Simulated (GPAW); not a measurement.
# Energy loss in MgO at growing momentum

Periclase (MgO), cubic, space group Fm3̄m (No. 225), with a = 4.217 Å. GPAW computed the loss function with LDA in the random-phase approximation, with local fields, on 14 × 14 × 14 k-points and with Lorentzian lines of 0.30 eV full width. Each curve belongs to one momentum that the fast electron hands over, and is widened by a Gaussian of 0.8 eV, much as a spectrometer would do.

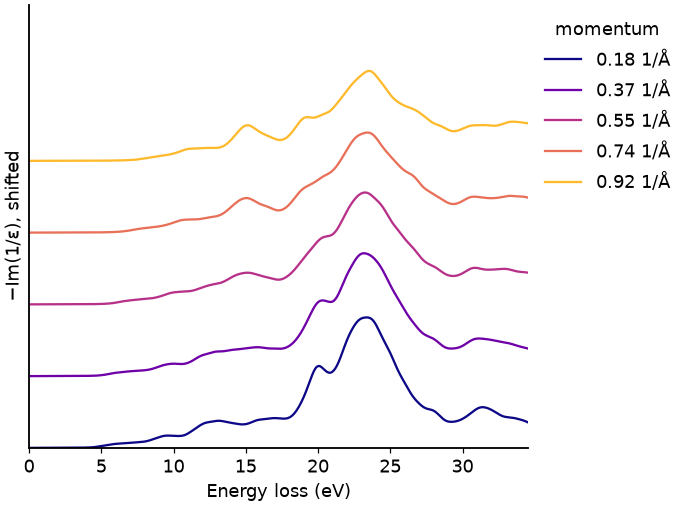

| momentum (1/Å) | highest point (eV) | its height |
| --- | --- | --- |
| 0.18 | 23.4 | 1.88 |
| 0.37 | 23.2 | 1.77 |
| 0.55 | 23.2 | 1.61 |
| 0.74 | 23.4 | 1.44 |
| 0.92 | 23.6 | 1.29 |

The highest point hardly moves, staying within 0.4 eV, while its height goes from 1.88 to 1.29. The momentum points along a body diagonal of the cube.

The run also holds a curve at 1.11 1/Å, not shown here. Small ripples in the curves can come from the mesh. LDA's too small a gap and the missing excitons shift and reshape the losses near the onset.

Wall times in the study that this comes from, which may hold more runs than are used here (GPAW, LDA, MgO, 2 atoms, cutoff 500 eV), all on 1 thread of Arm Neoverse V2, shared host:

| run | k-mesh | local-field cutoff | wall time |
| --- | --- | --- | --- |
| SCF | 9×9×9 | – | 4.4 s |
| states at fixed density | 14×14×14 | – | 22 s |
| loss spectrum | 14×14×14 | 50 eV | 37 s |

Each time is that of one step. Some steps read the files of earlier runs, which need not all be listed here.
